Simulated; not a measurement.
Single-point calculation of CuSn

CuSn (Pm, 16 atoms in the cell), computed with DFT PBEsol, scalar-relativistic, plane waves, PAW, no spin polarisation.

The structure derives from an entry of the Crystallography Open Database. It belongs to a series of runs on one base structure; here: the crystal above the cut slid by 0.4 of the vector 0 a1 + 1 a2 (4.975 Å). Figures and captions count atoms from 1; the log counts them from 0 in places.

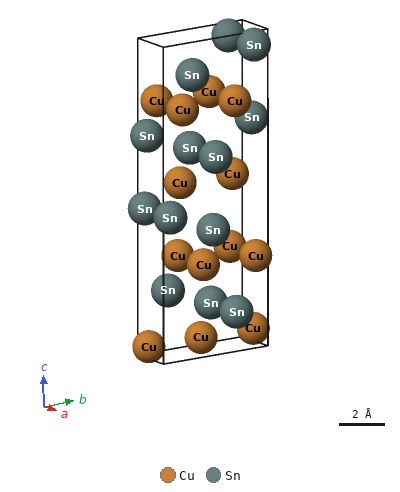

Figure 1. The structure (spheres-only view of the cell of the calculation, seen slightly off an axis). An atom can appear more than once, as a periodic image.

### Input file
```yaml
crystal:
  lattice:
    - [2.0599911328, -3.5680093052, 0.0]
    - [0.0, 0.0, -4.974504081]
    - [12.359946797, 7.1360186104, -1.9898016324]
  atoms:
    - { symbol: Cu, position: [1.0, 0.68334, 0.79165] }
    - { symbol: Cu, position: [0.5, 0.98334, 0.04165] }
    - { symbol: Cu, position: [0.0, 0.88334, 0.29165] }
    - { symbol: Cu, position: [0.5, 0.78334, 0.54165] }
    - { symbol: Cu, position: [1.0, 0.18334, 0.79165] }
    - { symbol: Cu, position: [0.5, 0.48334, 0.04165] }
    - { symbol: Cu, position: [0.0, 0.38334, 0.29165] }
    - { symbol: Cu, position: [0.5, 0.28334, 0.54165] }
    - { symbol: Sn, position: [0.5, 0.4000066667, 0.8749833333] }
    - { symbol: Sn, position: [0.0, 0.7000066667, 0.1249833333] }
    - { symbol: Sn, position: [0.5, 0.6000066667, 0.3749833333] }
    - { symbol: Sn, position: [0.0, 0.5000066667, 0.6249833333] }
    - { symbol: Sn, position: [0.0, -0.1333266667, 0.9583166667] }
    - { symbol: Sn, position: [0.5, 0.1666733333, 0.2083166667] }
    - { symbol: Sn, position: [0.0, 0.0666733333, 0.4583166667] }
    - { symbol: Sn, position: [0.5, -0.0333266667, 0.7083166667] }
basis:
  ecutwfc: 420
kpoints:
  mp_grid: { grid: [11, 10, 4] }
hamiltonian:
  xc: pbesol
scf:
  occupations: { method: gaussian, width: 0.15 }
output:
  forces: true
  stress: true
  eigenvalues: true
```

Hardware: 2 threads of Intel Xeon (Granite Rapids), 32 GiB of memory available, shared host.

Launched with:
```bash
dft run input.yaml --threads 2 --pin off --max-ram 5120MiB --backend cpu --events-out ev --progress --plain --runs-dir out
```

### The program's output
```
Engine: dft, x86_64-unknown-linux-gnu
Pseudopotentials: kind: paw
Pseudopotential: Cu, paw, valence charge 19, recommended cutoff 420 eV (normal), Cu.paw
Pseudopotential: Sn, paw, valence charge 14, recommended cutoff 420 eV (normal), Sn.paw
Functional definition: PBEsol
  exchange = pbesol_x
  correlation = pbesol_c
Crystal: 16 atoms, lattice volume = 292.504 Å³
Basis set: ecut = 420 eV, 5699 PW (Γ), exchange–correlation on 60×72×200 points (8 copies of the dense FFT grid, shifted against one another)
Bands: 159, of which v1, the nominal top of the filled ones, is band 132 counted from 1 (131 counted from 0)
Symmetry: 2 space group operations
Space group: Pm (ITA 6), of the structure as read, at distance tolerance 6.6e-5 Å
k-points: 132 of 440 (time reversal used)
Non-local potential: Cu, projectors of the file, l = 0: 3, l = 1: 2, l = 2: 3, l = 3: 1
Non-local potential: Sn, projectors of the file, l = 0: 2, l = 1: 2, l = 2: 2, l = 3: 2
PAW form: soft (Blöchl's): semilocal exchange-correlation on the pseudo side does not see the compensation charge
PAW frozen core: Cu, regenerated for the run's functional, and the local potential with it (the file was generated under x = pbe(κ = 0.804, μ = 0.2195149727645171), c = pbe(β = 0.06672455060314922))
PAW frozen core: Sn, regenerated for the run's functional, and the local potential with it (the file was generated under x = pbe(κ = 0.804, μ = 0.2195149727645171), c = pbe(β = 0.06672455060314922))
PAW one-centre angular grid: Cu, 590 points (default); XC on 64 Gauss nodes
PAW one-centre angular grid: Sn, 590 points (default); XC on 64 Gauss nodes
Initial density: superposition of atomic densities (neutral atoms: chi_scale 0, normalization atom), corrected by the library's trained network
Initial wavefunctions: pseudopotential atomic-orbital guess
Functional: x = pbesol(κ = 0.804, μ = 0.12345679012345678), c = pbesol(β = 0.046)
SCF iter   1: F=—  HF=-100307.463862 eV  |F-HF|=—  |Δ(HF+E_count)|=         —  Δρ=1.07e-2  dr2=2.09e-1  ethr=1.77e-3  ⟨swp⟩=5.2  Hψ=79011  notcnv=0  defer=767
preconditioner: auto → LDOS  [metal: Δε(μ)=0.005 eV  Ē_g=15.297 eV  σ=0.150 eV  W_gap=0.02  n_scr=94 (ndim 8)  ℏωp=30.7 eV  f_vac=0.017  D(μ)=5.37/eV (n_scr^D=30)  β→1.0]
SCF iter   2: F=—  HF=-100307.634616 eV  |F-HF|=—  |Δ(HF+E_count)|=   1.71e-1  Δρ=2.32e-2  dr2=8.79e-1  ethr=7.93e-5  ⟨swp⟩=2.0  Hψ=42619  notcnv=0  defer=2525
SCF iter   3: F=—  HF=-100307.423545 eV  |F-HF|=—  |Δ(HF+E_count)|=   2.11e-1  Δρ=3.22e-3  dr2=1.88e-2  ethr=7.93e-5  ⟨swp⟩=2.0  Hψ=36943  notcnv=0  defer=2525
SCF iter   4: F=—  HF=-100307.419422 eV  |F-HF|=—  |Δ(HF+E_count)|=   4.12e-3  Δρ=8.02e-4  dr2=1.12e-3  ethr=7.11e-6  ⟨swp⟩=2.0  Hψ=29602  notcnv=0  defer=794
SCF iter   5: F=—  HF=-100307.419242 eV  |F-HF|=—  |Δ(HF+E_count)|=   1.79e-4  Δρ=4.31e-4  dr2=3.23e-4  ethr=4.25e-7  ⟨swp⟩=2.0  Hψ=35754  notcnv=0  defer=794
SCF iter   6: F=—  HF=-100307.419177 eV  |F-HF|=—  |Δ(HF+E_count)|=   6.54e-5  Δρ=4.82e-5  dr2=4.48e-6  ethr=1.22e-7  ⟨swp⟩=2.0  Hψ=35662  notcnv=0  defer=794
SCF iter   7: F=—  HF=-100307.419172 eV  |F-HF|=—  |Δ(HF+E_count)|=   4.63e-6  Δρ=4.20e-5  dr2=3.03e-6  ethr=1.70e-9  ⟨swp⟩=2.0  Hψ=35638  notcnv=0  defer=794
SCF iter   8: F=—  HF=-100307.419172 eV  |F-HF|=—  |Δ(HF+E_count)|=   5.54e-7  Δρ=6.22e-6  dr2=1.00e-7  ethr=1.15e-9  ⟨swp⟩=2.0  Hψ=33571  notcnv=0  defer=794
SCF iter   9: F=-100307.419172 eV  HF=-100307.419172 eV  |F-HF|=7.63e-9  |Δ(HF+E_count)|=   4.06e-9  Δρ=1.84e-6  dr2=1.00e-8  ethr=3.79e-11  ⟨swp⟩=10.7  Hψ=95113  notcnv=0
SCF 1 converged in 9 iterations: F = -100307.419172 eV  dr2 = 1.00e-8
  greatest PAW one-centre occupation: 1.000 electrons in one spin orbital (limit 2), on the Cu atom at site 5 (counted from 0), in its partial waves of l = 0
SCF converged after 9 iterations
Free energy (F): -100307.419172 eV
Harris-Foulkes:  -100307.419172 eV  (|F-HF|=7.63e-9)
Internal energy: -100307.359125 eV  (E = F + TS)
E sigma→0 (E₀):  -100307.389149 eV
Entropy (-TS):   -0.060046 eV (-3.753 meV/atom)
Fermi energy:    13.531353 eV
--- Per-component energies (eV) ---
  E_band       = -3808.949331
  E_kinetic    = 3915.484266
  E_local      = -46487.576520  (includes V_loc(G=0)·N_el)
  E_nonlocal   = 2893.589315
  E_hartree    = 22016.472889
  E_xc         = -3751.206214
  E_vxc        = -1706.404903  (∫ρ·V_xc dr)
  E_paw        = -45545.849361  (= ΣΔE_a)
  E_vpaw       = -6456.977027  (= ΣTr[D̂ρ^β])
  E_aug_tail   = 0.002172  (compensation charges beyond the density's cutoff)
  E_ewald      = -33352.204009
  E_core_change = 3.928336  (= ΣΔE_core)
  E_smearing   = -0.060046  (= −TS)
  E_closure    = -0.000000  (closes the sum)
  Σ components = -100307.419172   (vs F -100307.419172, Δ=0.00e0)
--- Forces (eV/Å), atoms counted from 1 ---
  atom   1  Cu     0.03297432     0.01903773     0.06972952
  atom   2  Cu     0.41271653     0.23828200    -0.99264930
  atom   3  Cu    -0.03804974    -0.02196803    -0.00646116
  atom   4  Cu    -0.00305692    -0.00176492     0.00619753
  atom   5  Cu    -0.03774829    -0.02179398     0.08644971
  atom   6  Cu     0.32788813     0.18930630    -0.14095456
  atom   7  Cu     0.01041290     0.00601189    -0.02105639
  atom   8  Cu    -0.00429058    -0.00247717     0.00696778
  atom   9  Sn    -0.15727073    -0.09080030     0.37679893
  atom  10  Sn     4.26081030     2.45997997     1.00248440
  atom  11  Sn     0.06312823     0.03644710    -0.00430531
  atom  12  Sn    -0.01828796    -0.01055856    -0.02161481
  atom  13  Sn    -4.59765753    -2.65445881    -0.37640192
  atom  14  Sn    -0.21913604    -0.12651825     0.00748890
  atom  15  Sn     0.02039334     0.01177410     0.02083550
  atom  16  Sn    -0.05282463    -0.03049831    -0.01351930
  max |Σ_I F_I| component: 1.05e-5 eV/Å
--- Stress (GPa, compression-positive) ---
        5.260323       1.949576      -0.004287
        1.949576       3.009147      -0.002475
       -0.004287      -0.002475       0.838406
  P = ⅓ Tr σ = 3.0360 GPa (30.360 kbar)
--- Band table (eV; the first three rows and the last of 132) ---
  k-point 0: bands = ["-99.4704", "-99.4296", "-99.4292", "-99.4285", "-99.4190", "-99.4106", "-99.4081", "-99.1811", "-57.0557", "-57.0051", "-56.9685", "-56.9670", "-56.9657", "-56.9654", "-56.9637", "-56.9634", "-56.9579", "-56.9558", "-56.9552", "-56.9552", "-56.9542", "-56.9486", "-56.9482", "-56.9427", "-56.9396", "-56.9393", "-56.8806", "-56.8804", "-56.8780", "-56.7912", "-56.6775", "-56.6564", "-8.7735", "-8.3465", "-8.3440", "-8.0752", "-8.0663", "-8.0106", "-7.9896", "-7.8922", "-7.8755", "-7.8737", "-7.8648", "-7.8633", "-7.8414", "-7.8405", "-7.8391", "-7.8280", "-7.8050", "-7.7974", "-7.7908", "-7.7885", "-7.7805", "-7.7794", "-7.7792", "-7.7747", "-7.7683", "-7.7683", "-7.7661", "-7.7660", "-7.7616", "-7.7556", "-7.7523", "-7.7463", "-7.7417", "-7.7367", "-7.7366", "-7.7356", "-7.7340", "-7.7338", "-7.7264", "-7.7123", "1.9942", "2.7391", "3.0258", "4.9098", "5.0082", "6.9400", "7.2934", "7.9080", "8.2062", "8.5509", "8.5892", "8.8597", "8.9355", "9.0244", "9.0661", "9.1152", "9.1719", "9.1970", "9.2013", "9.2456", "9.3075", "9.4915", "9.5396", "9.5588", "9.6774", "9.6951", "9.7042", "9.7573", "9.8725", "9.9742", "10.0135", "10.1080", "10.1499", "10.1586", "10.1613", "10.1852", "10.2180", "10.2232", "10.3039", "10.6883", "10.6964", "10.7030", "10.7053", "10.7066", "10.7099", "10.7130", "10.7584", "10.8212", "11.0068", "11.2226", "11.2815", "11.3699", "12.0246", "12.0933", "12.2168", "12.2611", "12.5405", "12.5790", "13.3590", "13.3670", "14.5256", "14.6602", "14.9601", "15.0916", "15.3233", "15.8626", "15.9329", "16.1565", "17.0488", "17.3074", "17.4606", "17.7763", "18.0047", "18.3287", "18.4360", "18.6360", "19.1459", "19.3184", "19.4543", "19.4694", "19.5311", "19.7061", "19.7515", "19.7703", "20.2787", "20.3384", "20.4646"]
  k-point 1: bands = ["-99.4704", "-99.4296", "-99.4292", "-99.4285", "-99.4190", "-99.4106", "-99.4081", "-99.1811", "-57.0557", "-57.0051", "-56.9685", "-56.9670", "-56.9657", "-56.9654", "-56.9637", "-56.9634", "-56.9579", "-56.9558", "-56.9552", "-56.9552", "-56.9542", "-56.9486", "-56.9482", "-56.9427", "-56.9396", "-56.9393", "-56.8806", "-56.8804", "-56.8779", "-56.7912", "-56.6775", "-56.6564", "-8.7735", "-8.3465", "-8.3440", "-8.0752", "-8.0663", "-8.0106", "-7.9896", "-7.8922", "-7.8756", "-7.8736", "-7.8648", "-7.8633", "-7.8422", "-7.8398", "-7.8390", "-7.8280", "-7.8051", "-7.7972", "-7.7909", "-7.7885", "-7.7802", "-7.7796", "-7.7790", "-7.7747", "-7.7687", "-7.7683", "-7.7661", "-7.7658", "-7.7616", "-7.7556", "-7.7522", "-7.7462", "-7.7416", "-7.7373", "-7.7367", "-7.7361", "-7.7338", "-7.7328", "-7.7264", "-7.7124", "2.0181", "2.5673", "3.2978", "4.3674", "5.5562", "6.7210", "7.4310", "7.8572", "8.2580", "8.4400", "8.6848", "8.8086", "8.9957", "9.0531", "9.0816", "9.1197", "9.1632", "9.1963", "9.2050", "9.2331", "9.3383", "9.4105", "9.4484", "9.4907", "9.6419", "9.7005", "9.7422", "9.7864", "9.9193", "9.9444", "10.0405", "10.0456", "10.0980", "10.1572", "10.1718", "10.1880", "10.2210", "10.3007", "10.4037", "10.4470", "10.6884", "10.6962", "10.7032", "10.7053", "10.7065", "10.7099", "10.7512", "10.8083", "10.8213", "11.3519", "11.4658", "11.9429", "12.0008", "12.0990", "12.1474", "12.2068", "12.2824", "12.8536", "13.0861", "13.8447", "14.1196", "14.2192", "14.5590", "14.9985", "15.6664", "15.9051", "16.1914", "16.5889", "16.9649", "17.4080", "17.5334", "17.7982", "17.9867", "18.1772", "18.4343", "18.4536", "19.0890", "19.2714", "19.4226", "19.4813", "19.5599", "19.7078", "19.8189", "19.9256", "20.1307", "20.3038", "20.3606"]
  k-point 2: bands = ["-99.4704", "-99.4296", "-99.4292", "-99.4285", "-99.4190", "-99.4106", "-99.4081", "-99.1811", "-57.0557", "-57.0051", "-56.9685", "-56.9670", "-56.9657", "-56.9654", "-56.9637", "-56.9634", "-56.9579", "-56.9558", "-56.9552", "-56.9552", "-56.9542", "-56.9486", "-56.9482", "-56.9427", "-56.9396", "-56.9393", "-56.8806", "-56.8804", "-56.8780", "-56.7912", "-56.6775", "-56.6564", "-8.7735", "-8.3465", "-8.3440", "-8.0752", "-8.0663", "-8.0106", "-7.9896", "-7.8921", "-7.8757", "-7.8735", "-7.8649", "-7.8634", "-7.8426", "-7.8393", "-7.8390", "-7.8281", "-7.8051", "-7.7970", "-7.7911", "-7.7885", "-7.7798", "-7.7798", "-7.7790", "-7.7747", "-7.7693", "-7.7682", "-7.7661", "-7.7657", "-7.7616", "-7.7556", "-7.7521", "-7.7461", "-7.7416", "-7.7379", "-7.7368", "-7.7363", "-7.7338", "-7.7320", "-7.7264", "-7.7124", "2.0483", "2.4580", "3.6352", "3.9505", "5.9405", "6.4467", "7.5508", "7.7843", "8.3610", "8.3781", "8.5606", "8.9904", "9.0170", "9.0411", "9.1258", "9.1480", "9.1544", "9.1931", "9.2096", "9.2113", "9.2669", "9.2754", "9.3839", "9.4898", "9.6439", "9.6985", "9.7506", "9.8316", "9.8970", "9.9795", "10.0356", "10.0782", "10.1280", "10.1556", "10.1558", "10.1914", "10.1979", "10.2182", "10.2981", "10.5270", "10.6884", "10.6958", "10.7034", "10.7054", "10.7064", "10.7065", "10.7099", "10.7652", "10.8213", "11.4843", "11.7224", "11.7264", "12.0117", "12.1525", "12.2135", "12.3130", "12.5330", "12.9407", "13.0385", "13.6149", "13.7019", "14.2651", "14.4225", "14.6859", "15.7373", "16.3690", "16.7021", "16.7370", "16.8769", "16.8776", "17.5238", "17.6158", "18.1998", "18.2557", "18.4322", "18.7431", "19.1601", "19.2851", "19.3264", "19.4511", "19.5262", "19.7161", "19.7239", "19.7712", "19.9926", "20.0930", "20.4287"]
  k-point 131: bands = ["-99.4704", "-99.4285", "-99.4284", "-99.4280", "-99.4202", "-99.4113", "-99.4087", "-99.1811", "-57.0558", "-57.0050", "-56.9670", "-56.9651", "-56.9647", "-56.9628", "-56.9623", "-56.9599", "-56.9564", "-56.9558", "-56.9494", "-56.9490", "-56.9436", "-56.9405", "-56.9338", "-56.9277", "-56.9277", "-56.9232", "-56.9156", "-56.9122", "-56.9079", "-56.7913", "-56.6834", "-56.6565", "-8.7695", "-8.3597", "-8.3411", "-8.0765", "-8.0420", "-8.0000", "-7.9677", "-7.8927", "-7.8790", "-7.8357", "-7.8349", "-7.8336", "-7.8332", "-7.8204", "-7.8188", "-7.8134", "-7.8122", "-7.8112", "-7.8046", "-7.8007", "-7.7940", "-7.7901", "-7.7900", "-7.7811", "-7.7798", "-7.7694", "-7.7664", "-7.7640", "-7.7563", "-7.7556", "-7.7548", "-7.7533", "-7.7524", "-7.7428", "-7.7392", "-7.7387", "-7.7380", "-7.7357", "-7.7277", "-7.6997", "3.7961", "5.4649", "5.5171", "5.6377", "5.7453", "5.8133", "5.9327", "6.6241", "7.4270", "8.0219", "8.0882", "8.1971", "8.2454", "8.4033", "8.4500", "8.8070", "9.2048", "9.4506", "9.4649", "9.5596", "9.5685", "9.6253", "9.6607", "9.7549", "9.7845", "9.8119", "9.8252", "9.8329", "9.8352", "9.8381", "9.9341", "9.9349", "10.0193", "10.0735", "10.0842", "10.1132", "10.1172", "10.1284", "10.1394", "10.1584", "10.1626", "10.1730", "10.1741", "10.1785", "10.1834", "10.2122", "10.2582", "10.4709", "10.5162", "10.5516", "10.6649", "10.6712", "10.7245", "10.8651", "10.9115", "11.2093", "11.7430", "11.8546", "12.2142", "12.3399", "12.8457", "12.9836", "13.3449", "13.6564", "15.6853", "15.7666", "16.3427", "16.3905", "17.2454", "17.5096", "17.9352", "18.2769", "19.6367", "19.9019", "19.9417", "20.0540", "20.1852", "20.2328", "20.3557", "20.6219", "21.5731", "21.8340", "21.9482", "22.1284", "22.3435", "22.3742", "22.4161"]
```

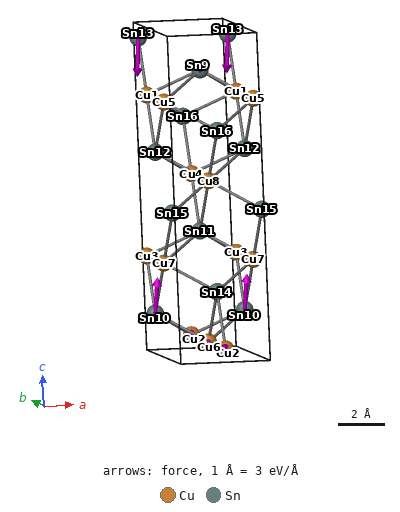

Figure 2. Forces on the atoms as pink arrows (ball-and-stick view of the cell of the calculation, seen slightly off an axis; atoms are numbered from 1 in the order of the input); the smallest are left out. The largest act on Sn13 (5.32 eV/Å); Sn10 (5.02 eV/Å). The geometry is not a stationary point of this energy.

### Summary

| quantity | value |
| --- | --- |
| outcome | converged |
| space group (tolerance 0.01 Å) | Pm (6) |
| electrons treated | 264 |
| free energy | −100307.4192 eV |
| Fermi energy | 13.531 eV |
| gap on the k-point mesh | none (metallic) |
| pressure | 3.04 GPa |
| largest force (length of the vector) | 5.322 eV/Å |
| wall time | 3.7 min (CPU time 7.4 min) |
| peak memory | 3.8 GiB |
